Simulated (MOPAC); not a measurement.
**CH3Br (bromomethane) at PM6-ORG**

We compute a geometry optimisation of CH3Br (bromomethane). 

Program for the calculation: MOPAC 23.2.5.

12 further runs of the same task are left out: 12 set aside as unsound or not needed.

**What was measured.**

NIST CCCBDB quotes, for the gas: dipole moment 1.81 D.

Active Thermochemical Tables quotes, for the gas at 298.15 K: heat of formation -8.7 kcal/mol.

How close the calculation comes is told below.

## (1) The molecule

The species is CH3Br (5 atoms), meant as a singlet with charge 0. SMILES: `CBr`. All atoms were displaced at random from a relaxed shape. The run starts from this shape.

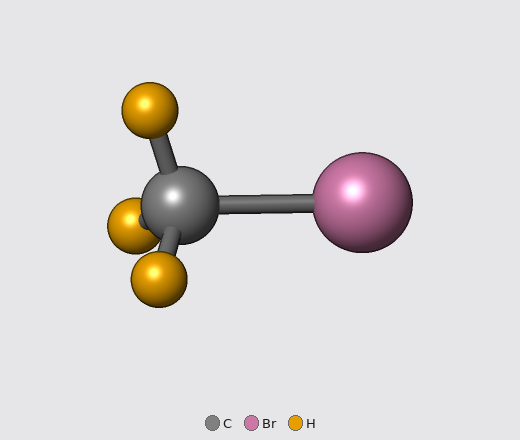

The structure, seen from a chosen angle (carbon grey, bromine pink, hydrogen amber).

## (2) A structure relaxation at PM6-ORG

The input, mol.mop:

```
pm6-org gradients ef disp gnorm=0.02 charge=0 mullik cycles=300 aux(precision=9) threads=1
job CH3Br

C -0.108366 1 0.125459 1 0.093375 1
Br 1.005634 1 -1.161097 1 -0.826327 1
H 0.519812 1 1.002027 1 0.356627 1
H -0.507072 1 -0.363129 1 0.978712 1
H -0.913714 1 0.430672 1 -0.589189 1
```

Run with:

```
$ mopac mol.mop
```

mol.out:

```text
MOPAC v23.2.5
PM6-ORG CALCULATION RESULTS

 *  PM6-ORG    - The PM6-ORG Hamiltonian to be used
 *
 *
 *
 *                 CHARGE ON SYSTEM = 0
 *
 *
 *
 *  EF         - USE EF ROUTINE FOR MINIMUM SEARCH
 *  THREADS=1  - MULTI-THREADING NOT USED
 *  CYCLES=    - DO A MAXIMUM OF 300 STEPS
 *  GNORM      - EXIT WHEN GRADIENT NORM DROPS BELOW 0.020
 *  AUX        - OUTPUT AUXILIARY INFORMATION
 *  GRADIENTS  - ALL GRADIENTS TO BE PRINTED
 *  DISP       - PRINT DISPERSION AND HYDROGEN BOND ENERGIES
 *  MULLIK     - THE MULLIKEN ANALYSIS TO BE PERFORMED
pm6-org gradients ef disp gnorm=0.02 charge=0 mullik cycles=300 aux(precision=9) threads=1
 job CH3Br

   ATOM   CHEMICAL          X               Y               Z
  NUMBER   SYMBOL      (ANGSTROMS)     (ANGSTROMS)     (ANGSTROMS)

     1       C         -0.10836600  *   0.12545900  *   0.09337500  *
     2      Br          1.00563400  *  -1.16109700  *  -0.82632700  *
     3       H          0.51981200  *   1.00202700  *   0.35662700  *
     4       H         -0.50707200  *  -0.36312900  *   0.97871200  *
     5       H         -0.91371400  *   0.43067200  *  -0.58918900  *

          CARTESIAN COORDINATES

    NO.       ATOM           X           Y           Z

     1         C         -0.1084      0.1255      0.0934
     2        Br          1.0056     -1.1611     -0.8263
     3         H          0.5198      1.0020      0.3566
     4         H         -0.5071     -0.3631      0.9787
     5         H         -0.9137      0.4307     -0.5892

           Empirical Formula: C H3 Br  =     5 atoms

      MOLECULAR POINT GROUP   :   C1

      RHF CALCULATION, NO. OF DOUBLY OCCUPIED LEVELS = 7

          Geometry optimization using EF

          DIAGONAL MATRIX USED AS START HESSIAN

 CYCLE:     1 TIME:   0.008 TIME LEFT:  2.00D  GRAD.:    20.315 HEAT: -8.580539
 CYCLE:     2 TIME:   0.000 TIME LEFT:  2.00D  GRAD.:     5.574 HEAT: -8.719228
 CYCLE:     3 TIME:   0.000 TIME LEFT:  2.00D  GRAD.:     3.009 HEAT: -8.728385
 CYCLE:     4 TIME:   0.000 TIME LEFT:  2.00D  GRAD.:     2.622 HEAT: -8.737996
 CYCLE:     5 TIME:   0.008 TIME LEFT:  2.00D  GRAD.:     1.243 HEAT: -8.742926
 CYCLE:     6 TIME:   0.000 TIME LEFT:  2.00D  GRAD.:     1.177 HEAT: -8.742408
 CYCLE:     7 TIME:   0.000 TIME LEFT:  2.00D  GRAD.:     0.435 HEAT: -8.744066
 CYCLE:     8 TIME:   0.000 TIME LEFT:  2.00D  GRAD.:     0.300 HEAT: -8.744288
 CYCLE:     9 TIME:   0.000 TIME LEFT:  2.00D  GRAD.:     0.188 HEAT: -8.744567
 CYCLE:    10 TIME:   0.000 TIME LEFT:  2.00D  GRAD.:     0.053 HEAT: -8.744562
 CYCLE:    11 TIME:   0.000 TIME LEFT:  2.00D  GRAD.:     0.039 HEAT: -8.744556
 CYCLE:    12 TIME:   0.008 TIME LEFT:  2.00D  GRAD.:     0.032 HEAT: -8.744553
 CYCLE:    13 TIME:   0.000 TIME LEFT:  2.00D  GRAD.:     0.021 HEAT: -8.744559
 CYCLE:    14 TIME:   0.000 TIME LEFT:  2.00D  GRAD.:     0.011 HEAT: -8.744566

     GRADIENT =  0.01086 IS LESS THAN CUTOFF =  0.02000

 -------------------------------------------------------------------------------
 pm6-org gradients ef disp gnorm=0.02 charge=0 mullik cycles=300 aux(precision=9) threads=1
 job CH3Br

     GEOMETRY OPTIMISED USING EIGENVECTOR FOLLOWING (EF).
     SCF FIELD WAS ACHIEVED

                              PM6-ORG CALCULATION

          FINAL HEAT OF FORMATION =         -8.74457 KCAL/MOL =     -36.58726 KJ/MOL

          TOTAL ENERGY            =      -9358.49951 KCAL/MOL = ELECTRONIC ENERGY + CORE-CORE REPULSION
          ENERGY OF ATOMS         =       9352.11167 KCAL/MOL
                              SUM =         -6.38784 KCAL/MOL
          DISPERSION ENERGY       =         -7.32416 KCAL/MOL
          H - H CORRECTION ENERGY =          4.96743 KCAL/MOL
                              SUM =         -8.74457 KCAL/MOL = FINAL HEAT OF FORMATION

          TOTAL ENERGY            =       -405.82295 EV
          ELECTRONIC ENERGY       =       -856.57821 EV
          CORE-CORE REPULSION     =        450.75526 EV
          COSMO AREA              =         82.87 SQUARE ANGSTROMS
          COSMO VOLUME            =         66.19 CUBIC ANGSTROMS

          GRADIENT NORM           =          0.01086          =       0.00486 PER ATOM
          IONIZATION POTENTIAL    =         10.035001 EV
          HOMO LUMO ENERGIES (EV) =        -10.035  0.816
          NO. OF FILLED LEVELS    =          7
          MOLECULAR WEIGHT        =         94.9387         POINT GROUP:  C3v

          MOLECULAR DIMENSIONS (Angstroms)

            Atom       Atom       Distance
            H     3   Br     2     2.50933
            H     4    H     5     1.80438
            H     4    H     3     1.42178

          SCF CALCULATIONS        =         17

          WALL-CLOCK TIME         =      0.023 SECONDS
          COMPUTATION TIME        =      0.026 SECONDS

       FINAL  POINT  AND  DERIVATIVES

   PARAMETER     ATOM    TYPE            VALUE        GRADIENT
      1          1  C    CARTESIAN X    -0.113492      0.002459  KCAL/ANGSTROM
      2          1  C    CARTESIAN Y     0.134270      0.001457  KCAL/ANGSTROM
      3          1  C    CARTESIAN Z     0.096619     -0.000508  KCAL/ANGSTROM
      4          2 Br    CARTESIAN X     1.009151      0.005139  KCAL/ANGSTROM
      5          2 Br    CARTESIAN Y    -1.164165     -0.001479  KCAL/ANGSTROM
      6          2 Br    CARTESIAN Z    -0.829510      0.000888  KCAL/ANGSTROM
      7          3  H    CARTESIAN X     0.515207     -0.005015  KCAL/ANGSTROM
      8          3  H    CARTESIAN Y     0.989546     -0.000015  KCAL/ANGSTROM
      9          3  H    CARTESIAN Z     0.359726     -0.005087  KCAL/ANGSTROM
     10          4  H    CARTESIAN X    -0.514903      0.000417  KCAL/ANGSTROM
     11          4  H    CARTESIAN Y    -0.351220      0.002031  KCAL/ANGSTROM
     12          4  H    CARTESIAN Z     0.990517      0.002945  KCAL/ANGSTROM
     13          5  H    CARTESIAN X    -0.914897     -0.003000  KCAL/ANGSTROM
     14          5  H    CARTESIAN Y     0.428144     -0.001994  KCAL/ANGSTROM
     15          5  H    CARTESIAN Z    -0.586948      0.001762  KCAL/ANGSTROM

   ATOM   CHEMICAL          X               Y               Z
  NUMBER   SYMBOL      (ANGSTROMS)     (ANGSTROMS)     (ANGSTROMS)

     1       C         -0.11349197  *   0.13426990  *   0.09661883  *
     2      Br          1.00915092  *  -1.16416497  *  -0.82951015  *
     3       H          0.51520724  *   0.98954631  *   0.35972572  *
     4       H         -0.51490303  *  -0.35121992  *   0.99051690  *
     5       H         -0.91489688  *   0.42814427  *  -0.58694845  *

                             CARTESIAN COORDINATES

   1    C       -0.113491969     0.134269899     0.096618830
   2   Br        1.009150916    -1.164164969    -0.829510149
   3    H        0.515207240     0.989546308     0.359725716
   4    H       -0.514903029    -0.351219915     0.990516904
   5    H       -0.914896878     0.428144268    -0.586948448

           Empirical Formula: C H3 Br  =     5 atoms

      MOLECULAR POINT GROUP   :   C3v

                  EIGENVALUES
 -35.90493 -23.75188 -15.79878 -15.79788 -13.61572 -10.03505 -10.03500   0.81592
   5.09180   5.61903   5.61935  83.28310  83.28310  83.38677  83.46270  83.46270

              NET ATOMIC CHARGES AND DIPOLE CONTRIBUTIONS

  ATOM NO.   TYPE          CHARGE      No. of ELECS.   s-Pop       p-Pop       d-Pop
    1          C          -0.058730        4.0587     1.00467     3.05406
    2         Br          -0.159782        7.1598     1.98762     5.16682     0.00534
    3          H           0.072853        0.9271     0.92715
    4          H           0.072831        0.9272     0.92717
    5          H           0.072828        0.9272     0.92717
 DIPOLE           X         Y         Z       TOTAL
 POINT-CHG.    -1.062     1.229     0.876     1.846
 HYBRID         0.044    -0.051    -0.036     0.076
 SUM           -1.018     1.178     0.840     1.769

          ATOMIC ORBITAL ELECTRON POPULATIONS

     Atom    s        px        py        pz      x^2-y^2     xz        z^2       yz        xy
    1  C   1.00467   1.01847   0.99211   1.04348
    2 Br   1.98762   1.72395   1.63161   1.81126   0.00091   0.00101   0.00069   0.00119   0.00154
    3  H   0.92715
    4  H   0.92717
    5  H   0.92717

           MULLIKEN POPULATION ANALYSIS

        MULLIKEN POPULATIONS AND CHARGES

      NO.  ATOM   POPULATION      CHARGE
        1    C     4.163477     -0.163477
        2   Br     7.112146     -0.112146
        3    H     0.908108      0.091892
        4    H     0.908134      0.091866
        5    H     0.908136      0.091864

          Chemical-Potential Equalization

          Energy                    =                  NaN   kcal/mol
          Pot(1)                    =                  NaN   eV
          Dipole correction(1)      =                  NaN   au

 *                    *
 * JOB ENDED NORMALLY *
 *                    *

 TOTAL JOB TIME:             0.02 SECONDS

 == MOPAC DONE ==
```

Wall time 0.04 s (1 thread of Arm Neoverse V1, shared host).

The path in brief:

```tsv
step	energy from the first frame kept (eV)	largest force (eV/Å)
0	0.0000	0.6597
1	-0.0060	0.1771
2	-0.0064	0.0834
3	-0.0068	0.0738
4	-0.0070	0.0308
5	-0.0070	0.0340
6	-0.0071	0.0117
7	-0.0071	0.0074
8	-0.0071	0.0054
9	-0.0071	0.0014
10	-0.0071	0.0011
11	-0.0071	0.0011
12	-0.0071	0.0007
13	-0.0071	0.0003
```

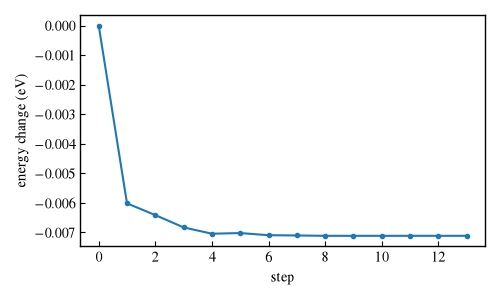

Energy along the run.

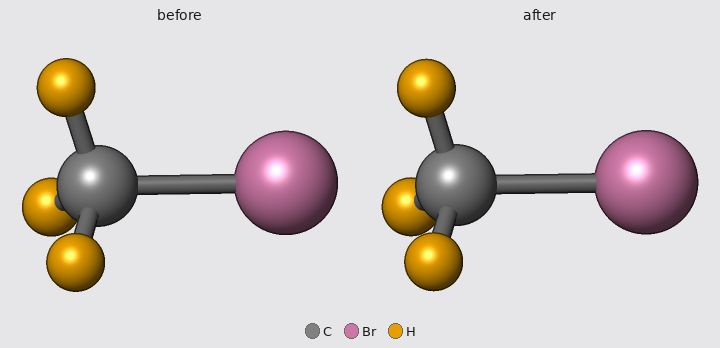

Before and after, at one scale.

After the run. Bond lengths: C1–Br2 1.950 Å, C1–H3 1.094 Å, C1–H4 1.094 Å, C1–H5 1.094 Å. Angles: Br2–C1–H3 107.7°, Br2–C1–H4 107.7°, Br2–C1–H5 107.7°, H3–C1–H4 111.2°, H3–C1–H5 111.2°, H4–C1–H5 111.2°.

## (3) Outcome

At PM6-ORG:

```
               quantity          value
total energy at the end   -14.91372 Eh
          dipole moment         1.77 D
            HOMO energy      -10.04 eV
            LUMO energy        0.82 eV
          HOMO–LUMO gap       10.85 eV
      dispersion energy  -30.64 kJ/mol
      heat of formation  -8.7 kcal/mol
```

**Reading.** At the final geometry: Bond lengths: C1–Br2 1.950 Å, C1–H3 1.094 Å, C1–H4 1.094 Å, C1–H5 1.094 Å. Angles: Br2–C1–H3 107.7°, Br2–C1–H4 107.7°, Br2–C1–H5 107.7°, H3–C1–H4 111.2°, H3–C1–H5 111.2°, H4–C1–H5 111.2°. The optimisation took 13 steps and changed the energy by -0.007 eV. Mulliken charges run from -0.16 on C1 to +0.09 on H3. The measured dipole moment is 1.81 D (NIST CCCBDB); the computed value is 0.04 D (2.3 %) too low. The measured heat of formation at 298 K is -8.7 kcal/mol (Active Thermochemical Tables); the method is off by -0.0 kcal/mol.
